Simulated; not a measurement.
# ZrCoF6: which magnetic order is lowest

Wanted: the moments of ZrCoF6 and the energy of each order that was tried.

Calculated with an electronic-structure code; PBE with U = 2.8 eV on Co d; plane-wave spin-polarised DFT, collinear, default PAW files, self-consistent single point.

## (1) The starting structure

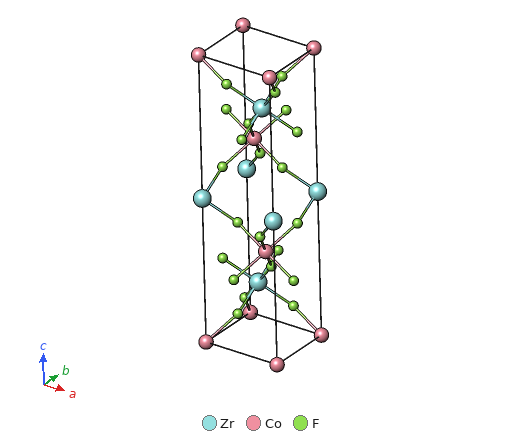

The starting structure, seen slightly off an axis (zirconium light teal, cobalt pink, fluorine green). This picture shows the conventional cell, with its axes. Bonds to atoms that aren't drawn are left out. Some periodic images of atoms are drawn too.

Structure file:

```cif
data_structure
_symmetry_space_group_name_H-M 'R-3:H'
_symmetry_Int_Tables_number 148
_cell_length_a 5.4660
_cell_length_b 5.4660
_cell_length_c 13.9820
_cell_angle_alpha 90.000
_cell_angle_beta 90.000
_cell_angle_gamma 120.000
_cell_volume 361.78
loop_
_atom_site_label
_atom_site_type_symbol
_atom_site_symmetry_multiplicity
_atom_site_Wyckoff_symbol
_atom_site_fract_x
_atom_site_fract_y
_atom_site_fract_z
_atom_site_occupancy
Zr1 Zr 3 b 0.33333 0.66667 0.16667 1
Co1 Co 3 a 0.00000 0.00000 0.00000 1
F1 F 18 f 0.99967 0.41733 0.24933 1
```

## (2) Start 1: ferro +

The first start has every moment pointing the same way.

The input, input.yaml:

```yaml
crystal:
  lattice:
    - [2.733, 1.5778982857, 4.6606666667]
    - [-2.733, 1.5778982857, 4.6606666667]
    - [0.0, -3.1557965714, 4.6606666667]
  atoms:
    - { symbol: Zr, position: [0.5, 0.5, 0.5] }
    - { symbol: Co, position: [0.0, 0.0, 0.0], spin: 3.0 }
    - { symbol: F, position: [0.168, 0.333, 0.751] }
    - { symbol: F, position: [0.751, 0.168, 0.333] }
    - { symbol: F, position: [0.333, 0.751, 0.168] }
    - { symbol: F, position: [0.832, 0.667, 0.249] }
    - { symbol: F, position: [0.249, 0.832, 0.667] }
    - { symbol: F, position: [0.667, 0.249, 0.832] }
magnetization:
  spin_polarized: true
kpoints:
  mp_grid: { grid: [6, 6, 6] }
hamiltonian:
  xc: pbe
  hubbard:
    sites: [{ species: Co, l: d, u_eff: 2.8 }]
    projectors: ortho-atomic
scf:
  occupations: { method: fermi_dirac, width: 0.02 }
checkpoint:
  write: ground.run
  compress: false
  write_wavefunctions: false
  write_every: 100000
```

On the command line:

```sh
> dft run input.yaml --threads 4 --pin off --max-ram 8192MiB --backend cpu --events-out ev --progress --plain --runs-dir out
```

Numbers of over 12 decimals in the logs are rounded to 6 here.

What it wrote:

```text
Engine: dft, aarch64-unknown-linux-gnu
Pseudopotentials: kind: paw
Pseudopotential: Zr, paw, valence charge 12, recommended cutoff 420 eV (normal), Zr.paw
Pseudopotential: Co, paw, valence charge 17, recommended cutoff 420 eV (normal), Co.paw
Pseudopotential: F, paw, valence charge 7, recommended cutoff 420 eV (normal), F.paw
Functional definition: PBE
  parameter kappa = 0.804
  parameter beta = 0.066725
  exchange = pbe_x(kappa = kappa, mu = beta*pi^2/3)
  correlation = pbe_c(beta = beta)
Crystal: 8 atoms, lattice volume = 120.592 Å³
Basis set: ecut = 420 eV, 2355 PW (Γ)
Bands: 45, of which v1, the nominal top of the filled ones, is band 36 counted from 1 (35 counted from 0)
Symmetry: 6 space group operations
Space group: R-3 (ITA 148), of the structure as read, at distance tolerance 4.9e-5 Å
Magnetic group: BNS 148.17 (UNI 1247), of the structure as read, at distance tolerance 4.9e-5 Å
k-points: 40 of 216
Non-local potential: Zr, projectors of the file, l = 0: 3, l = 1: 2, l = 2: 2, l = 3: 2
Non-local potential: Co, projectors of the file, l = 0: 3, l = 1: 2, l = 2: 3, l = 3: 1
Non-local potential: F, projectors of the file, l = 0: 2, l = 1: 2, l = 2: 1
PAW form: soft (Blöchl's): semilocal exchange-correlation on the pseudo side does not see the compensation charge
PAW one-centre angular grid: Zr, 590 points (default); XC on 64 Gauss nodes
PAW one-centre angular grid: Co, 590 points (default); XC on 64 Gauss nodes
PAW one-centre angular grid: F, 110 points (default); XC on 64 Gauss nodes
Initial density: superposition of atomic densities (chi_scale 0.1, normalization cell, long waves kept (reshape's long-wave potential 0.01 eV rms))
Starting moments: Σ|m| = 3 μB on 1 of 8 sites
Initial wavefunctions: pseudopotential atomic-orbital guess
Functional: x = pbe(κ = 0.804, μ = 0.219515), c = pbe(β = 0.066725)
SCF iter   1: F=—  HF=-14186.945058 eV  |F-HF|=—  |Δ(HF+E_count)|=         —  Δρ=3.26e-1 (↑1.03e-1 ↓3.26e-1)  dr2=1.76e2  dr2_m=1.63e1  M=0.433 μB ∫|m|=0.489 μB  β_m=0.30  ethr=3.10e-3  ⟨swp⟩=6.6  Hψ=14025  notcnv=0
preconditioner: auto → none  [metal: Δε(μ)=0.004 eV  Ē_g=15.491 eV  σ=0.020 eV  W_gap=0.05  n_scr=26 (ndim 8)  ℏωp=26.4 eV  f_vac=0.183  D(μ)=22.07/eV (n_scr^D=380)  sad-step TF]
SCF iter   2: F=—  HF=-14166.482543 eV  |F-HF|=—  |Δ(HF+E_count)|=    2.05e1  Δρ=8.00e-2 (↑3.72e-2 ↓8.00e-2)  dr2=4.40e0  dr2_m=1.57e0  M=3.000 μB ∫|m|=3.012 μB  β_m=1.00  ethr=3.10e-3  ⟨swp⟩=3.9  Hψ=9244  notcnv=0  defer=164
SCF iter   3: F=—  HF=-14164.864258 eV  |F-HF|=—  |Δ(HF+E_count)|=    1.62e0  Δρ=2.93e-2 (↑2.49e-2 ↓2.93e-2)  dr2=1.18e0  dr2_m=2.97e-2  M=3.000 μB ∫|m|=3.022 μB  β_m=1.00  ethr=3.10e-3  ⟨swp⟩=2.5  Hψ=7621  notcnv=0  defer=270
SCF iter   4: F=—  HF=-14165.296291 eV  |F-HF|=—  |Δ(HF+E_count)|=   4.32e-1  Δρ=2.51e-2 (↑6.74e-3 ↓2.51e-2)  dr2=1.95e-1  dr2_m=1.51e-1  M=3.000 μB ∫|m|=3.031 μB  β_m=0.30  ethr=1.66e-3  ⟨swp⟩=2.8  Hψ=7786  notcnv=0  defer=290
Mixer restart at iter 4: flushing history
spin-set hold released at iteration 4 (site moments contracting): the magnetisation degrees of freedom join the quasi-Newton model from the next iteration; the mixer history was flushed
SCF iter   5: F=—  HF=-14166.006122 eV  |F-HF|=—  |Δ(HF+E_count)|=   7.10e-1  Δρ=2.03e-2 (↑4.66e-3 ↓2.03e-2)  dr2=1.40e-1  dr2_m=1.00e-1  M=3.000 μB ∫|m|=3.036 μB  β_m=0.63  ethr=2.75e-4  ⟨swp⟩=2.0  Hψ=6541  notcnv=0  defer=290
SCF iter   6: F=—  HF=-14167.180101 eV  |F-HF|=—  |Δ(HF+E_count)|=    1.17e0  Δρ=1.82e-2 (↑1.52e-2 ↓1.82e-2)  dr2=7.41e-1  dr2_m=2.25e-2  M=3.000 μB ∫|m|=3.031 μB  β_m=0.51  ethr=1.97e-4  ⟨swp⟩=3.1  Hψ=8361  notcnv=0  defer=303
SCF iter   7: F=—  HF=-14166.970665 eV  |F-HF|=—  |Δ(HF+E_count)|=   2.09e-1  Δρ=7.28e-3 (↑7.88e-4 ↓7.28e-3)  dr2=1.87e-2  dr2_m=1.33e-2  M=3.000 μB ∫|m|=3.035 μB  β_m=0.65  ethr=1.97e-4  ⟨swp⟩=3.0  Hψ=7858  notcnv=0  defer=295
SCF iter   8: F=—  HF=-14166.966976 eV  |F-HF|=—  |Δ(HF+E_count)|=   3.69e-3  Δρ=3.10e-3 (↑9.32e-4 ↓3.10e-3)  dr2=6.56e-3  dr2_m=2.19e-3  M=3.000 μB ∫|m|=3.034 μB  β_m=0.75  ethr=2.63e-5  ⟨swp⟩=2.0  Hψ=7536  notcnv=0  defer=295
SCF iter   9: F=—  HF=-14166.983100 eV  |F-HF|=—  |Δ(HF+E_count)|=   1.61e-2  Δρ=1.40e-3 (↑4.67e-4 ↓1.40e-3)  dr2=1.34e-3  dr2_m=4.26e-4  M=3.000 μB ∫|m|=3.034 μB  β_m=0.70  ethr=9.25e-6  ⟨swp⟩=2.0  Hψ=6608  notcnv=0  defer=295
SCF iter  10: F=—  HF=-14166.984546 eV  |F-HF|=—  |Δ(HF+E_count)|=   1.45e-3  Δρ=9.41e-4 (↑3.04e-4 ↓9.41e-4)  dr2=5.49e-4  dr2_m=2.07e-4  M=3.000 μB ∫|m|=3.034 μB  β_m=0.75  ethr=1.89e-6  ⟨swp⟩=2.0  Hψ=6068  notcnv=0  defer=295
SCF iter  11: F=—  HF=-14166.986124 eV  |F-HF|=—  |Δ(HF+E_count)|=   1.58e-3  Δρ=3.25e-4 (↑3.69e-5 ↓3.25e-4)  dr2=3.14e-5  dr2_m=2.79e-5  M=3.000 μB ∫|m|=3.033 μB  β_m=0.85  ethr=7.74e-7  ⟨swp⟩=2.0  Hψ=5631  notcnv=0  defer=295
SCF iter  12: F=—  HF=-14166.986344 eV  |F-HF|=—  |Δ(HF+E_count)|=   2.20e-4  Δρ=4.19e-5 (↑2.33e-5 ↓4.19e-5)  dr2=2.63e-6  dr2_m=4.24e-7  M=3.000 μB ∫|m|=3.033 μB  β_m=0.79  ethr=4.42e-8  ⟨swp⟩=2.0  Hψ=6148  notcnv=0  defer=295
SCF iter  13: F=—  HF=-14166.986345 eV  |F-HF|=—  |Δ(HF+E_count)|=   6.73e-7  Δρ=2.52e-5 (↑1.03e-5 ↓2.52e-5)  dr2=4.16e-7  dr2_m=2.06e-7  M=3.000 μB ∫|m|=3.033 μB  β_m=0.81  ethr=3.70e-9  ⟨swp⟩=2.0  Hψ=6145  notcnv=0  defer=295
SCF iter  14: F=—  HF=-14166.986345 eV  |F-HF|=—  |Δ(HF+E_count)|=   6.40e-7  Δρ=1.04e-5 (↑2.13e-6 ↓1.04e-5)  dr2=3.89e-8  dr2_m=3.09e-8  M=3.000 μB ∫|m|=3.033 μB  β_m=0.91  ethr=1.41e-10  ⟨swp⟩=3.0  Hψ=9600  notcnv=0
SCF iter  15: F=-14166.986346 eV  HF=-14166.986346 eV  |F-HF|=5.90e-8  |Δ(HF+E_count)|=   5.65e-7  Δρ=7.18e-6 (↑2.61e-6 ↓7.18e-6)  dr2=3.30e-8  dr2_m=1.33e-8  M=3.000 μB ∫|m|=3.033 μB  ethr=5.49e-11  ⟨swp⟩=3.0  Hψ=9520  notcnv=0
SCF 1 converged in 15 iterations: F = -14166.986346 eV  dr2 = 3.30e-8
  greatest PAW one-centre occupation: 1.004 electrons in one spin orbital (limit 2), on the Co atom at site 1 (counted from 0), in its partial waves of l = 1
Symmetry: 2 space group operations
k-points: 112 of 216
Initial density: read from a saved state, or passed on in memory by an earlier SCF of this step, an earlier step, the calling program or the single point that the run made first
Starting moments: Σ|m| = 3 μB on 1 of 8 sites; this step starts from the density that it was given
Initial wavefunctions: those read from a saved state, or passed on in memory by an earlier step or the calling program
iter 1 solved again at ethr=4.67e-11 eV; its pass at ethr=1.41e-6 eV (dr2=3.31e-8 eV) is discarded
SCF iter   1: F=—  HF=-14166.986346 eV  |F-HF|=—  |Δ(HF+E_count)|=         —  Δρ=7.18e-6 (↑2.61e-6 ↓7.18e-6)  dr2=3.31e-8  dr2_m=1.33e-8  M=3.000 μB ∫|m|=3.033 μB  ethr=4.67e-11  ⟨swp⟩=1.0  Hψ=48026  notcnv=0
preconditioner: auto → Resta (q_TF=auto, 2.498 Å⁻¹)  ε∞=3.7  [insulator: Δε(μ)=3.080 eV  Ē_g=16.137 eV  σ=0.020 eV  W_gap=1.00  n_scr=26 (ndim 8)  ℏωp=26.4 eV  f_vac=0.270  D(μ)=0.00/eV (n_scr^D=0)  ε∞_Penn≈3.7]
spin=Collinear: Resta preconditioning applied to the charge; magnetization (m = ρ↑ − ρ↓) channel mixes plain (no charge-response kernel on spin).
SCF iter   2: F=—  HF=-14166.986345 eV  |F-HF|=—  |Δ(HF+E_count)|=   4.82e-7  Δρ=2.11e-5 (↑1.33e-5 ↓2.11e-5)  dr2=1.09e-6  dr2_m=6.81e-8  M=3.000 μB ∫|m|=3.033 μB  ethr=1.41e-6  ⟨swp⟩=1.0  Hψ=28130  notcnv=0
SCF iter   3: F=-14166.986346 eV  HF=-14166.986346 eV  |F-HF|=4.89e-10  |Δ(HF+E_count)|=   8.40e-7  Δρ=2.76e-6 (↑1.14e-6 ↓2.76e-6)  dr2=4.30e-9  dr2_m=2.21e-9  M=3.000 μB ∫|m|=3.033 μB  ethr=1.41e-10  ⟨swp⟩=2.0  Hψ=28844  notcnv=0
an SCF along what the orbitals of the run's state read of its open shells (or to have them read: on a GPU, or by another smearing), with 4 of the crystal's symmetry operations given up (112 k-points in place of 40), reached no lower state that the run goes on to. This is no proof of a minimum
SCF converged after 15 iterations
Magnetization: 3.0000 μB (37.0000 up, 34.0000 down)
Absolute magnetization: 3.0311 μB (∫|ρ↑−ρ↓|, with the PAW one-centre terms)
Spin contamination: 0.0029 ħ² per cell (⟨S²⟩ above its minimum at these occupations)
Per-site moments (μB) at R_I (Å): [(0.011278, 0.828507), (2.609278, 0.831938), (0.027851, 0.828507), (0.027851, 0.828507), (0.027851, 0.828507), (0.027851, 0.828507), (0.027851, 0.828507), (0.027851, 0.828507)]
Free energy (F): -14166.986346 eV
Harris-Foulkes:  -14166.986346 eV  (|F-HF|=5.90e-8)
Internal energy: -14166.986346 eV  (E = F + TS)
E sigma→0 (E₀):  -14166.986346 eV
Fermi energy:    4.808732 eV
--- Per-component energies (eV) ---
  E_band       = -974.630747
  E_kinetic    = 2011.959926
  E_local      = -9791.970559  (includes V_loc(G=0)·N_el)
  E_nonlocal   = 984.186281
  E_hartree    = 3900.568192
  E_xc         = -794.236930
  E_vxc        = -1002.394550  (∫ρ·V_xc dr)
  E_hubbard    = 0.338923  (on-site DFT+U / exact-exchange correction)
  E_vhub       = -9.426155  (the Hubbard potential's part of the band-sum identity)
  E_paw        = -5675.519023  (= ΣΔE_a)
  E_vpaw       = -968.128219  (= ΣTr[D̂ρ^β])
  E_aug_tail   = 0.012701  (compensation charges beyond the density's cutoff)
  E_ewald      = -4802.325858
  E_smearing   = -0.000000  (= −TS)
  E_closure    = -0.000000  (closes the sum)
  Σ components = -14166.986346   (vs F -14166.986346, Δ=0.00e0)
Occupation matrices written to <dir>
```

Elapsed: 62 s, on 4 threads of Arm Neoverse V2, shared host; peak memory 2.9 GiB.

Site moment by atom:

```
atom  site moment (μB)
 Zr1              0.01
 Co2              2.61
  F3              0.03
  F4              0.03
  F5              0.03
  F6              0.03
  F7              0.03
  F8              0.03
```

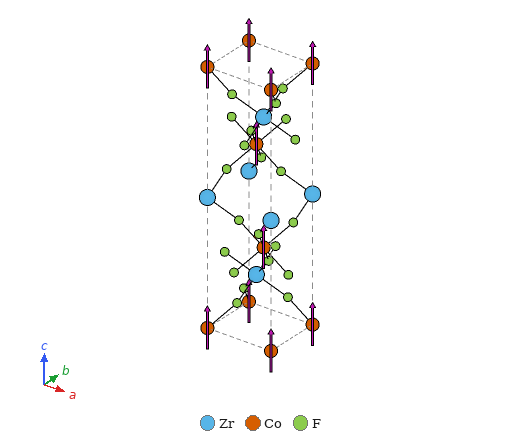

Site moment as arrows, the longest 2.61 μB. Up and down stand for the sign. Arrows give size and sign along the axis of quantisation, drawn up and down the page. Bonds to atoms that aren't drawn are left out. Some periodic images of atoms are drawn too.

The run ends ferromagnetic, with moments up to 2.61 μB.

## (3) Run 2 (antiferro q=(0,0,1/2) +−)

Wavevectors q are in fractions of the reciprocal vectors of the first cell as typed.

Now an order with opposed moments, at the same cutoff and smearing.

The shells start from the occupation matrices of the lowest run so far, in the hope that the orders share one orbital state.

This order needs a doubled cell of 16 atoms.

The input, input.yaml:

```yaml
crystal:
  lattice:
    - [2.733, 1.5778982857, 4.6606666667]
    - [-2.733, 1.5778982857, 4.6606666667]
    - [0.0, -6.3115931428, 9.3213333334]
  atoms:
    - { symbol: Zr, position: [0.5, 0.5, 0.25] }
    - { symbol: Zr, position: [0.5, 0.5, 0.75] }
    - { symbol: Co, position: [0.0, 0.0, 0.0], spin: 3.0 }
    - { symbol: Co, position: [0.0, 0.0, 0.5], spin: -3.0 }
    - { symbol: F, position: [0.168, 0.333, 0.3755] }
    - { symbol: F, position: [0.168, 0.333, 0.8755] }
    - { symbol: F, position: [0.751, 0.168, 0.1665] }
    - { symbol: F, position: [0.751, 0.168, 0.6665] }
    - { symbol: F, position: [0.333, 0.751, 0.084] }
    - { symbol: F, position: [0.333, 0.751, 0.584] }
    - { symbol: F, position: [0.832, 0.667, 0.1245] }
    - { symbol: F, position: [0.832, 0.667, 0.6245] }
    - { symbol: F, position: [0.249, 0.832, 0.3335] }
    - { symbol: F, position: [0.249, 0.832, 0.8335] }
    - { symbol: F, position: [0.667, 0.249, 0.416] }
    - { symbol: F, position: [0.667, 0.249, 0.916] }
magnetization:
  spin_polarized: true
kpoints:
  mp_grid: { grid: [6, 6, 3] }
hamiltonian:
  xc: pbe
  hubbard:
    occupation_matrices:
      a1_more:
        matrix:
          - [0.998, 0.0, 0.0, 0.0, 0.0]
          - [0.0, 0.9957, 0.0, 0.0011, -0.0011]
          - [0.0, 0.0, 0.9957, -0.0011, -0.0011]
          - [0.0, 0.0011, -0.0011, 0.9969, 0.0]
          - [0.0, -0.0011, -0.0011, 0.0, 0.9969]
      a1_less:
        matrix:
          - [0.0361, 0.0, 0.0, 0.0, 0.0]
          - [0.0, 0.5795, 0.0, 0.3262, -0.3039]
          - [0.0, 0.0, 0.5795, -0.3039, -0.3262]
          - [0.0, 0.3262, -0.3039, 0.5188, 0.0]
          - [0.0, -0.3039, -0.3262, 0.0, 0.5188]
    sites:
      - { site: 2, l: d, u_eff: 2.8, starting_ns: [{ spin: up, occupation_matrix: a1_more }, { spin: down, occupation_matrix: a1_less }] }
      - { site: 3, l: d, u_eff: 2.8, starting_ns: [{ spin: up, occupation_matrix: a1_less }, { spin: down, occupation_matrix: a1_more }] }
    projectors: ortho-atomic
scf:
  occupations: { method: fermi_dirac, width: 0.02 }
  lower_state_search: "off"
checkpoint:
  write: ground.run
  compress: false
  write_wavefunctions: false
  write_every: 100000
```

What it wrote:

```text
[...]
Crystal: 16 atoms, lattice volume = 241.184 Å³
Basis set: ecut = 420 eV, 4723 PW (Γ)
Bands: 90, of which v1, the nominal top of the filled ones, is band 71 counted from 1 (70 counted from 0)
Symmetry: 2 space group operations
[...]
k-points: 56 of 108
[...]
Starting moments: Σ|m| = 6 μB on 2 of 16 sites
Starting magnetic order: antiferromagnet; a translation exchanges its spin sublattices: spin-degenerate at every k-point
[...]
SCF iter   1: F=—  HF=-28371.825756 eV  |F-HF|=—  |Δ(HF+E_count)|=         —  Δρ=2.41e-1 (↑2.41e-1 ↓2.41e-1)  dr2=3.51e2  dr2_m=3.24e1  M=0.000 μB ∫|m|=0.551 μB  β_m=0.30  ethr=3.10e-3  ⟨swp⟩=5.9  Hψ=18601  notcnv=0  defer=70
[...]
SCF iter  13: F=-28333.976581 eV  HF=-28333.976581 eV  |F-HF|=1.60e-9  |Δ(HF+E_count)|=   1.03e-7  Δρ=2.44e-6 (↑2.44e-6 ↓2.44e-6)  dr2=2.00e-8  dr2_m=2.90e-9  M=0.000 μB ∫|m|=6.025 μB  ethr=3.72e-11  ⟨swp⟩=1.0  Hψ=13720  notcnv=0
SCF 1 converged in 13 iterations: F = -28333.976581 eV  dr2 = 2.00e-8
[...]
SCF converged after 13 iterations
an eigenvalue changed by more than its tolerance at an iteration that met the thresholds in force, so the SCF went on 1 time: the last check found none over its tolerance
Magnetization: 0.0000 μB (71.0000 up, 71.0000 down)
Absolute magnetization: 6.0216 μB (∫|ρ↑−ρ↓|, with the PAW one-centre terms)
[...]
Per-site moments (μB) at R_I (Å): [(-2.0296631606921797e-17, 0.828507), (2.0575524861536775e-17, 0.828507), (2.608092, 0.831938), (-2.608092, 0.831938), (-0.026414, 0.828507), (0.026414, 0.828507), (0.026478, 0.828507), (-0.026478, 0.828507), (0.026213, 0.828507), (-0.026213, 0.828507), (0.026414, 0.828507), (-0.026414, 0.828507), (-0.026478, 0.828507), (0.026478, 0.828507), (-0.026213, 0.828507), (0.026213, 0.828507)]
Free energy (F): -28333.976581 eV
[...]
Internal energy: -28333.976581 eV  (E = F + TS)
E sigma→0 (E₀):  -28333.976581 eV
Fermi energy:    4.826378 eV
[...]
--- Specified on-site occupations, and those of the state reported ---
  electrons in the specified blocks: 14.4318 specified, 14.4352 found
  site 3 (l=d) ↑: largest change of an orbital's occupation 0.0006; electrons 2.2327 specified, 2.2335 found; spectral distance 0.0006
  site 2 (l=d) ↓: largest change of an orbital's occupation 0.0006; electrons 2.2327 specified, 2.2335 found; spectral distance 0.0006
[...]
Occupation matrices written to <dir>
```

Wall time 31 s (4 threads); peak memory 2.1 GiB; 2 min of CPU time.

Site moment by atom:

```
atom  site moment (μB)
 Zr1              0.00
 Zr2              0.00
 Co3              2.61
 Co4             -2.61
  F5             -0.03
  F6              0.03
  F7              0.03
  F8             -0.03
  F9              0.03
 F10             -0.03
 F11              0.03
 F12             -0.03
 F13             -0.03
 F14              0.03
 F15             -0.03
 F16              0.03
```

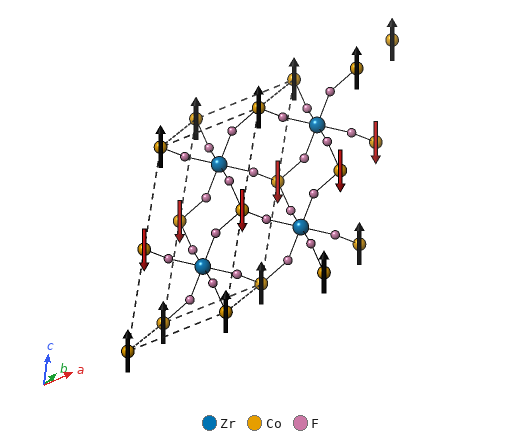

Site moment as arrows, the longest 2.61 μB. Up and down stand for the sign. Arrows give size and sign along the axis of quantisation, drawn up and down the page. The two directions have two colours. Bonds to atoms that aren't drawn are left out. 2×1×1 cells are drawn. Some periodic images of atoms are drawn too.

The run ends antiferromagnetic, with moments up to 2.61 μB, 0.243 meV an atom below the first run in free energy.

[end of part 1 of 2]

[Logs and program files are shortened in this print: banners, set-up blocks, solver, clock and traceback lines can be left out without a mark of their own.]

[Logs are printed without paths, hosts, clocks, repeated set-up lines and the standing remarks that a program may print on its own settings, such as how far it seeks lower states.]

[Hosts, paths, dates, database ids (printed as entryN), source tags and the programs' standing remarks are cut or masked in the printed files.]

[Where a cell is said to come from a database of computed structures, the database is the Materials Project.]
